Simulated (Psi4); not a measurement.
# B2PLYP/def2-TZVP (density fitting, density fitting for correlation, sweep point 7) run of SO2 (sulfur dioxide)

What is the vertical singlet–triplet gap of SO2 (sulfur dioxide) at B2PLYP/def2-TZVP (density fitting, density fitting for correlation, sweep point 7)? 

Program for the calculation: Psi4 1.11.

4 further runs of the same task are left out: 4 set aside as unsound or not needed.

**Experimental background.**

In its ground state SO$_2$ is a bent molecule with two equivalent, short S–O bonds of multiple-bond character, whose motions are a symmetric stretch $\nu_1$, a bend $\nu_2$ and an antisymmetric stretch $\nu_3$.

For the ground state, FTIR absorption of 1000 µL/L SO$_2$ in SF$_6$ at about atmospheric pressure has its characteristic peak at $1360$ cm$^{-1}$ [2]. The source calls this the symmetrical stretch [2], but the position is that of $\nu_3$; $\nu_1$ lies well below it. The monomer in its stable site in solid argon at 10 K has $\nu_3$ at $1355.0$ cm$^{-1}$ [3], and the small difference may come from the matrix.

Most of the values here are for the excited $\tilde{C}\,^1B_2$ state. Its 0–0 origin, from rotationally resolved UV spectra of earlier work, is $42573.450 \pm 0.004$ cm$^{-1}$ (uncertainties for this state are $2\sigma$) [1]. This origin includes the change in zero-point energy, which puts it roughly 700 cm$^{-1}$ below the difference between the potential minima. The same earlier work gives $\nu_2 = 377.483 \pm 0.004$ cm$^{-1}$, and a Coriolis-deperturbed fit based on earlier data gives $\nu_1 = 960.047 \pm 0.019$ cm$^{-1}$ [1].

IR-UV double resonance fluorescence in a supersonic jet places the $\nu_3$ fundamental at $212.576 \pm 0.006$ cm$^{-1}$ and the deperturbed levels $(0,0,3)$ and $(0,0,5)$ at $890.943 \pm 0.011$ and $1595.795 \pm 0.013$ cm$^{-1}$ [1]. The step from one to three quanta is thus 678 cm$^{-1}$, more than three times the fundamental, so no harmonic ladder describes this mode. Combination levels include $(0,1,1)$ at $582.196 \pm 0.010$ cm$^{-1}$, also deperturbed, and $(1,0,1)$ at $1261.311 \pm 0.007$ cm$^{-1}$ [1].

The effective rotational constants of the $\tilde{C}$ zero-point level, again from earlier work, are $A = 1.15050 \pm 0.00009$, $B = 0.34751 \pm 0.00005$ and $C = 0.26537 \pm 0.00004$ cm$^{-1}$ [1]. With one quantum of $\nu_3$ they become $1.1474 \pm 0.0016$, $0.3444 \pm 0.0005$ and $0.2614 \pm 0.0004$ cm$^{-1}$ [1].

In the absorption band between 190 and 220 nm, trace SO$_2$ in SF$_6$ has a peak at $205.79$ nm, located from the common zero of first-derivative spectra taken with an excimer lamp [4]. It is a single vibronic feature and not a vertical excitation energy.

Double ionisation of an effusive jet by $40.81$ eV photons, followed by electron and ion coincidences, yields O$_2^+$ + S$^+$ with an onset at about $35.3$ eV and peak intensity at about $36.2$ eV [5]. The channel arises from dication states in the region of $^3B_1$, $^1B_1$ and $^1B_2$, and its onset is well above the thermodynamic threshold for ground-state products [5].

Sources

[1] "Observation of b$_2$ symmetry vibrational levels of the SO$_2$ $\tilde{\mbox{C}}$ $^1$B$_2$ state: Vibrational level staggering, Coriolis interactions, and rotation-vibration constants" (2016, arXiv:1604.06817)
[2] "Electrochemical and Infrared Absorption Spectroscopy Detection of SF6 Decomposition Products" (2017, doi:10.3390/s17112627)
[3] "Structure and IR Spectroscopic Properties of HNCO Complexes with SO2 Isolated in Solid Argon" (2021, doi:10.3390/molecules26216441)
[4] "Application of Excimer Lamp in Quantitative Detection of SF6 Decomposition Component SO2" (2021, doi:10.3390/s21248165)
[5] "Abiotic molecular oxygen production -- ionic pathway from sulphur dioxide" (2021, arXiv:2108.12672)

The runs below aren't set against these values.

### 1 The system as given

SO2 has 3 atoms, charge 0, and is taken as a singlet. As SMILES, `O=S=O`. The shape is that of a PBE0-D4/def2-TZVP optimisation.

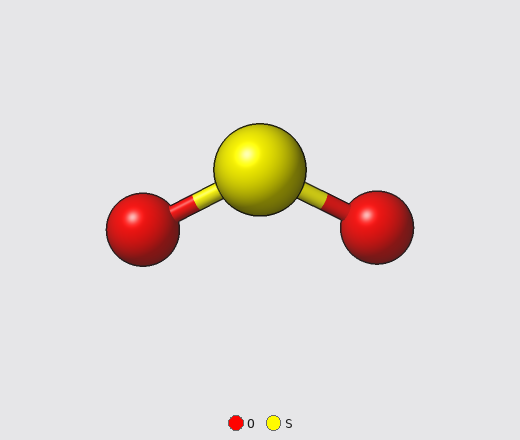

The structure, seen from a chosen angle (oxygen red, sulfur yellow).

### 2 The energy at B2PLYP/def2-TZVP (density fitting, density fitting for correlation, sweep point 7)

Input file o2s.py:

```python
import psi4

psi4.set_memory('1600 MB')
psi4.set_num_threads(1)
psi4.core.set_output_file('run.log', False)

molecule = psi4.geometry("""
O     -0.974420     0.645900    -0.459510
S      0.269520     0.357380     0.186790
O      0.704900    -1.003280     0.272720
units angstrom
symmetry c1
""")

psi4.set_options({
    'basis': 'def2-TZVP',
    'puream': True,
    'scf_type': 'df',
    'num_frozen_docc': 7,
    'dft_radial_points': 150,
    'dft_spherical_points': 974,
})

e = psi4.energy('b2plyp')
print(f'total energy {e:.8f} hartree = {e * 27.211386:.5f} eV')
```

On the command line:

```sh
$ python o2s.py
```

run.log:

```text
[...]
  Running in c1 symmetry.
[...]
  Nuclear repulsion =  108.393821834018610
[...]
  Multiplicity = 1
[...]
  Nalpha       = 16
  Nbeta        = 16
[...]
    Number of basis functions: 99
[...]
   @DF-RKS iter   1:  -548.09707373821209    2.66546e-02   7.24981e-03 DIIS/ADIIS
[...]
   @DF-RKS iter   8:  -548.27655119176336   -1.53168e-08   3.20299e-07 DIIS
[...]
    Orbital Energies [Eh]
    ---------------------
    Doubly Occupied:
       1A    -90.348578     2A    -19.787397     3A    -19.787371
       4A     -8.533078     5A     -6.380370     6A     -6.378537
       7A     -6.375306     8A     -1.299683     9A     -1.201576
      10A     -0.734845    11A     -0.582377    12A     -0.579536
      13A     -0.569777    14A     -0.441039    15A     -0.440437
      16A     -0.405383
[...]
  @DF-RKS Final Energy:  -548.27655119176336
   => Energetics <=
    Nuclear Repulsion Energy =            108.3938218340186097
    One-Electron Energy =                -970.9819875838682037
    Two-Electron Energy =                 334.8028693697294784
    DFT Exchange-Correlation Energy =     -20.4912548116431807
    Empirical Dispersion Energy =           0.0000000000000000
    VV10 Nonlocal Energy =                  0.0000000000000000
    Total Energy =                       -548.2765511917633603
[...]
 Multipole Moments:
 ------------------------------------------------------------------------------------
     Multipole            Electronic (a.u.)      Nuclear  (a.u.)        Total (a.u.)
 ------------------------------------------------------------------------------------
 L = 1.  Multiply by 2.5417464519 to convert [e a0] to [Debye]
 Dipole X            :          0.5010074            0.0041056            0.5051130
 Dipole Y            :          0.5517863            0.0045215            0.5563078
 Dipole Z            :         -0.0000000            0.0000000           -0.0000000
 Magnitude           :                                                    0.7514103
[...]
```

On the terminal:

```text
total energy -548.49530364 hartree = -14925.31743 eV
```

Wall time 14 s (1 thread of Intel Xeon at 2.70GHz, shared host); peak memory 1.2 GiB.

### 3 The triplet

Input file job.py:

```python
import psi4

psi4.set_memory(1600000000)
psi4.set_num_threads(1)
psi4.core.set_output_file('o2s.out', False)

geom = psi4.geometry("""
0 3
O     -0.974420     0.645900    -0.459510
S      0.269520     0.357380     0.186790
O      0.704900    -1.003280     0.272720
symmetry c1
""")

psi4.set_options({
    'basis': 'def2-TZVP',
    'reference': 'uks',
    'puream': True,
    'scf_type': 'df',
    'num_frozen_docc': 7,
    'dft_radial_points': 150,
    'dft_spherical_points': 974,
    'maxiter': 100,
})

e, wfn = psi4.energy("B2PLYP", return_wfn=True)
print('E =', round(e, 9))
```

On the command line:

```sh
$ python job.py
```

o2s.out:

```text
[...]
  Running in c1 symmetry.
[...]
  Nuclear repulsion =  108.393821834018610
[...]
  Multiplicity = 3
[...]
  Nalpha       = 17
  Nbeta        = 15
[...]
    Number of basis functions: 99
[...]
   @DF-UKS iter   1:  -547.99216125394469    1.31567e-01   6.90827e-03 DIIS/ADIIS
[...]
   @DF-UKS iter  10:  -548.16664559320645   -4.79273e-08   4.99816e-07 DIIS
[...]
   @S^2 Observed:                2.030888672E+00
[...]
    Orbital Energies [Eh]
    ---------------------
    Alpha Occupied:
       1A    -90.326528     2A    -19.806378     3A    -19.806335
       4A     -8.518635     5A     -6.368757     6A     -6.365898
       7A     -6.362328     8A     -1.326464     9A     -1.235796
      10A     -0.779039    11A     -0.615797    12A     -0.611273
      13A     -0.600890    14A     -0.504453    15A     -0.467519
      16A     -0.461778    17A     -0.288970
    Alpha Virtual:
      18A      0.089603    19A      0.102160    20A      0.269329
      21A      0.271889    22A      0.336318    23A      0.366732
      24A      0.384252    25A      0.424543    26A      0.449843
[...]
  @DF-UKS Final Energy:  -548.16664559320645
   => Energetics <=
    Nuclear Repulsion Energy =            108.3938218340186097
    One-Electron Energy =                -970.9165820771229392
    Two-Electron Energy =                 334.8622040423773569
    DFT Exchange-Correlation Energy =     -20.5060893924794954
    Empirical Dispersion Energy =           0.0000000000000000
    VV10 Nonlocal Energy =                  0.0000000000000000
    Total Energy =                       -548.1666455932064537
[...]
 Multipole Moments:
 ------------------------------------------------------------------------------------
     Multipole            Electronic (a.u.)      Nuclear  (a.u.)        Total (a.u.)
 ------------------------------------------------------------------------------------
 L = 1.  Multiply by 2.5417464519 to convert [e a0] to [Debye]
 Dipole X            :          0.4005314            0.0041056            0.4046370
 Dipole Y            :          0.4412569            0.0045215            0.4457783
 Dipole Z            :         -0.0000000            0.0000000           -0.0000000
 Magnitude           :                                                    0.6020377
[...]
```

The script printed:

```text
E = -548.372154963
```

Wall time 26 s (1 thread of Intel Xeon at 2.70GHz, shared host); peak memory 1.2 GiB.

### 4 What came out

At B2PLYP/def2-TZVP (density fitting, density fitting for correlation, sweep point 7), 7 core orbitals frozen:

| quantity | value |
| --- | --- |
| singlet: total energy | -548.49530 Eh |
| singlet: HOMO energy (SCF part's orbitals) | -11.03 eV |
| singlet: LUMO energy (SCF part's orbitals) | -1.98 eV |
| singlet: HOMO–LUMO gap (SCF part's orbitals) | 9.05 eV |
| triplet: total energy | -548.37215 Eh |
| triplet: HOMO energy (SCF part's orbitals) (highest over α and β) | -7.86 eV |
| triplet: LUMO energy (SCF part's orbitals) (lowest over α and β) | -4.81 eV |
| triplet: ⟨S²⟩ | 2.031 |
| vertical energy of the triplet above the singlet | 3.351 eV |

At this shape the triplet lies 3.35 eV (77 kcal/mol) above the singlet.
